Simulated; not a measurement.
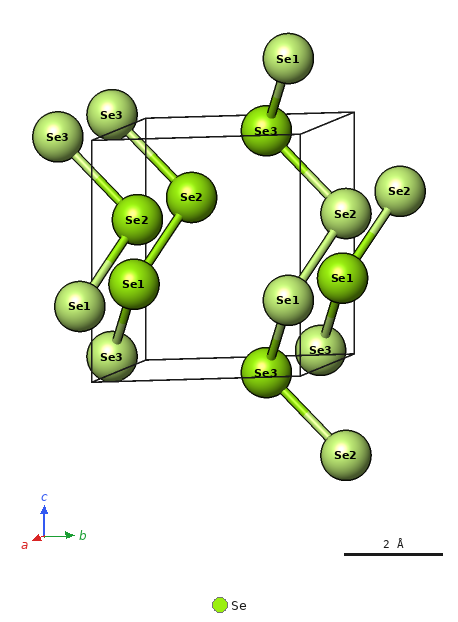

**Figure 1.** The input geometry (ball-and-stick view of the cell of the calculation, seen slightly off an axis; neighbours outside the cell are drawn fainter; atoms are numbered from 1 in the order of the input). Near neighbours in the crystal (not all of them lie inside the picture): Se has 2 Se at 2.38 Å.

# Single-point calculation of Se

System: Se (P3₁21, 3 atoms in the cell).
Method: DFT, r2SCAN, PAW with the program's default frozen-core files, scalar-relativistic; levels at fixed fractional wave vectors of a strained or displaced cell, no spin polarisation.

The structure derives from an entry of the Crystallography Open Database. It belongs to a series of runs on one base structure; here: film at in-plane strain -0.01. Figures and captions count atoms from 1; the log counts them from 0 in places.

What the program printed
```
Engine: dft, x86_64-unknown-linux-gnu
Pseudopotentials: kind: paw
Pseudopotential: Se, paw, valence charge 16, recommended cutoff 500 eV (meta_gga), Se.paw
Functional definition: r2SCAN
  parameter k0 = 0.174
  parameter k1 = 0.065
  parameter a1 = 4.9479
  exchange = r2scan_x(k0 = k0, k1 = k1, a1 = a1)
  correlation = r2scan_c
Crystal: 3 atoms, lattice volume = 86.236 Å³
Basis set: ecut = 500 eV, 2173 PW (Γ), exchange–correlation on 144×144×160 points (64 copies of the dense FFT grid, shifted against one another)
Bands: 29, of which v1, the nominal top of the filled ones, is band 24 counted from 1 (23 counted from 0)
Symmetry: 6 space group operations
Space group: P3121 (ITA 152), of the structure as read, at distance tolerance 4.4e-5 Å
k-points: 24 of 144 (time reversal used)
Non-local potential: Se, projectors of the file, l = 0: 2, l = 1: 2, l = 2: 3, l = 3: 1
PAW form: soft (Blöchl's): semilocal exchange-correlation on the pseudo side does not see the compensation charge
PAW frozen core: Se, regenerated for the run's functional (the file was generated under x = pbe(κ = 0.804, μ = 0.2195149727645171), c = pbe(β = 0.06672455060314922))
PAW one-centre angular grid: Se, 590 points (default); XC on 160 Gauss nodes
Initial density: superposition of atomic densities (neutral atoms: chi_scale 0, normalization atom), corrected by the library's trained network
Initial wavefunctions: pseudopotential atomic-orbital guess
Functional: x = r2scan, c = r2scan; τ floored in thin density (d = 2e-4 eV/Å³)
SCF iter   1: F=—  HF=-16434.368918 eV  |F-HF|=—  |Δ(HF+E_count)|=         —  Δρ=2.85e-3  dr2=4.67e-3  dr2_τ=9.17e-3  ethr=1.77e-3  ⟨swp⟩=4.8  Hψ=2533  notcnv=0  defer=68
preconditioner: auto → Resta (q_TF=auto, 2.474 Å⁻¹)  ε∞=3.4  [insulator: Δε(μ)=1.255 eV  Ē_g=10.927 eV  n_scr=20 (ndim 8)  ℏωp=17.0 eV  f_vac=0.122  ε∞_Penn≈3.4]
SCF iter   2: F=—  HF=-16434.376956 eV  |F-HF|=—  |Δ(HF+E_count)|=   8.04e-3  Δρ=1.75e-3  dr2=1.59e-3  dr2_τ=3.34e-5  ethr=9.73e-6  ⟨swp⟩=2.0  Hψ=1515  notcnv=0  defer=69
SCF iter   3: F=—  HF=-16434.377500 eV  |F-HF|=—  |Δ(HF+E_count)|=   5.44e-4  Δρ=6.39e-4  dr2=2.21e-4  dr2_τ=4.69e-6  ethr=3.32e-6  ⟨swp⟩=2.0  Hψ=864  notcnv=0  defer=70
SCF iter   4: F=—  HF=-16434.377629 eV  |F-HF|=—  |Δ(HF+E_count)|=   1.29e-4  Δρ=1.03e-4  dr2=8.66e-6  dr2_τ=2.65e-7  ethr=4.61e-7  ⟨swp⟩=2.0  Hψ=938  notcnv=0  defer=70
SCF iter   5: F=—  HF=-16434.377636 eV  |F-HF|=—  |Δ(HF+E_count)|=   6.26e-6  Δρ=1.76e-5  dr2=2.87e-7  dr2_τ=6.90e-9  ethr=1.80e-8  ⟨swp⟩=2.0  Hψ=888  notcnv=0  defer=24
SCF iter   6: F=—  HF=-16434.377636 eV  |F-HF|=—  |Δ(HF+E_count)|=   4.17e-8  Δρ=2.72e-6  dr2=6.01e-9  dr2_τ=1.59e-10  ethr=5.98e-10  ⟨swp⟩=2.0  Hψ=888  notcnv=0  defer=24
SCF iter   7: F=—  HF=-16434.377636 eV  |F-HF|=—  |Δ(HF+E_count)|=   7.54e-9  Δρ=6.34e-7  dr2=3.64e-10  dr2_τ=9.43e-12  ethr=1.25e-11  ⟨swp⟩=2.2  Hψ=933  notcnv=0  defer=24
SCF iter   8: F=-16434.377636 eV  HF=-16434.377636 eV  |F-HF|=2.18e-11  |Δ(HF+E_count)|=  3.49e-10  Δρ=1.39e-7  dr2=1.91e-11  dr2_τ=6.28e-13  ethr=1.00e-12  ⟨swp⟩=9.5  Hψ=3398  notcnv=0
SCF 1 converged in 8 iterations: F = -16434.377636 eV  dr2 = 1.91e-11
  greatest PAW one-centre occupation: 1.000 electrons in one spin orbital (limit 2), on the Se atom at site 2 (counted from 0), in its partial waves of l = 2
NSCF: frozen V_eff on 9 k-points
SCF converged after 8 iterations
Free energy (F): -16434.377636 eV
Harris-Foulkes:  -16434.377636 eV  (|F-HF|=2.18e-11)
Internal energy: -16434.377636 eV  (E = F + TS)
E sigma→0 (E₀):  -16434.377636 eV
Fermi energy:    5.896398 eV
--- Per-component energies (eV) ---
  E_band       = -1299.353287
  E_kinetic    = 351.193107
  E_local      = -7952.221720  (includes V_loc(G=0)·N_el)
  E_nonlocal   = -1781.792421
  E_hartree    = 3882.991331
  E_xc         = -292.210514
  E_vxc        = -314.245509  (∫ρ·V_xc dr)
  E_paw        = -5777.478501  (= ΣΔE_a)
  E_vpaw       = 615.829451  (= ΣTr[D̂ρ^β])
  E_aug_tail   = -0.000629  (compensation charges beyond the density's cutoff)
  E_vtau       = 15.901368  (kinetic-family band-sum trace: ∫τ·v_τ [+ j·A + Jᵃ·Aᵃ] dr)
  E_ewald      = -4859.563978
  E_core_change = -5.294311  (= ΣΔE_core)
  E_smearing   = -0.000000  (= −TS)
  E_closure    = 0.000000  (closes the sum)
  Σ components = -16434.377636   (vs F -16434.377636, Δ=0.00e0)
--- Forces (eV/Å), atoms counted from 1 ---
  atom   1  Se    -0.00004329     0.00000000    -0.00000000
  atom   2  Se     0.00002165    -0.00003749    -0.00000000
  atom   3  Se     0.00002165     0.00003749     0.00000000
  max |Σ_I F_I| component: 5.48e-17 eV/Å
--- Stress (GPa, compression-positive) ---
        0.142944       0.000000       0.000000
        0.000000       0.142944       0.000000
        0.000000       0.000000       0.002433
  P = ⅓ Tr σ = 0.0961 GPa (0.961 kbar)
--- Band table (eV; the first three rows and the last of 24) ---
  k-point 0: bands = ["-43.1721", "-43.1721", "-43.1305", "-43.1231", "-43.1231", "-43.0757", "-42.9406", "-42.9347", "-42.9347", "-42.8848", "-42.8848", "-42.8810", "-42.8553", "-42.8278", "-42.8278", "-10.3548", "-6.1511", "-6.1511", "1.9390", "1.9390", "2.2205", "3.8331", "3.8331", "5.4908", "8.0975", "8.0975", "8.4523", "12.4503", "12.9106"]
  k-point 1: bands = ["-43.1865", "-43.1536", "-43.1324", "-43.1283", "-43.1138", "-43.0827", "-42.9402", "-42.9374", "-42.9322", "-42.8864", "-42.8831", "-42.8812", "-42.8519", "-42.8348", "-42.8235", "-10.0529", "-7.8070", "-4.5895", "1.2898", "2.2711", "2.3336", "4.0181", "4.2929", "5.0787", "7.6896", "7.7398", "8.0116", "13.2876", "13.6089"]
  k-point 2: bands = ["-43.1918", "-43.1392", "-43.1392", "-43.1301", "-43.0988", "-43.0988", "-42.9392", "-42.9392", "-42.9311", "-42.8871", "-42.8819", "-42.8819", "-42.8437", "-42.8437", "-42.8221", "-9.1732", "-9.1732", "-3.8564", "0.8433", "2.4435", "2.4435", "4.4337", "4.4337", "4.7687", "7.4019", "7.5171", "7.5171", "12.8334", "13.8529"]
  k-point 23: bands = ["-43.1918", "-43.1390", "-43.1390", "-43.1300", "-43.0989", "-43.0989", "-42.9393", "-42.9393", "-42.9310", "-42.8874", "-42.8817", "-42.8817", "-42.8445", "-42.8445", "-42.8209", "-8.8235", "-8.8235", "-4.8696", "0.1076", "1.0608", "1.0608", "4.8581", "5.6518", "5.6518", "7.1515", "8.9437", "8.9437", "12.9491", "14.3431"]
```

This output came from the following input.

The input
```yaml
crystal:
  lattice:
    - [4.45816084156, 0.0, 0.0]
    - [-2.22908042078, 3.86088054294, 0.0]
    - [0.0, 0.0, 5.01011503247]
  atoms:
    - { symbol: Se, position: [0.219173069842, 0.0, 0.333333333333] }
    - { symbol: Se, position: [0.0, 0.219173069842, 0.666666666667] }
    - { symbol: Se, position: [0.780826930158, 0.780826930158, 0.0] }
kpoints:
  mp_grid: { grid: [6, 6, 4] }
scf:
  occupations: { method: fixed }
  convergence: { dr2_threshold: 1.0e-10 }
hamiltonian:
  xc: r2scan
  pseudopotentials: { kind: paw }
output:
  forces: true
  stress: true
  eigenstates:
    kpoints:
      - [0.0, 0.0, 0.0]
      - [-0.666666667, 0.333333333, 0.5]
      - [0.0, 0.0, 0.5]
      - [0.5, -0.5, 0.5]
      - [0.0, 0.5, 0.5]
      - [0.5, 0.0, -0.5]
      - [-0.5, 0.0, 0.0]
      - [-0.5, 0.5, 0.0]
      - [0.0, -0.5, 0.0]
  eigenvalues: true
```

Run as:
```bash
dft run input.yaml --threads 1 --pin off --max-ram 3072MiB --backend cpu --events-out ev --progress --plain --runs-dir out
```

Key numbers

- outcome: converged
- space group (tolerance 0.01 Å): P3₁21 (152)
- electrons treated: 48
- free energy: −16434.3776 eV
- Fermi energy: 5.896 eV
- gap on the k-point mesh: 1.26 eV
- pressure: 0.10 GPa
- largest force (length of the vector): under 0.001 eV/Å
- hardware: 1 thread of Intel Xeon (Sapphire Rapids), 64 GiB of memory available, shared host
- wall time: 11 s
- peak memory: 0.57 GiB
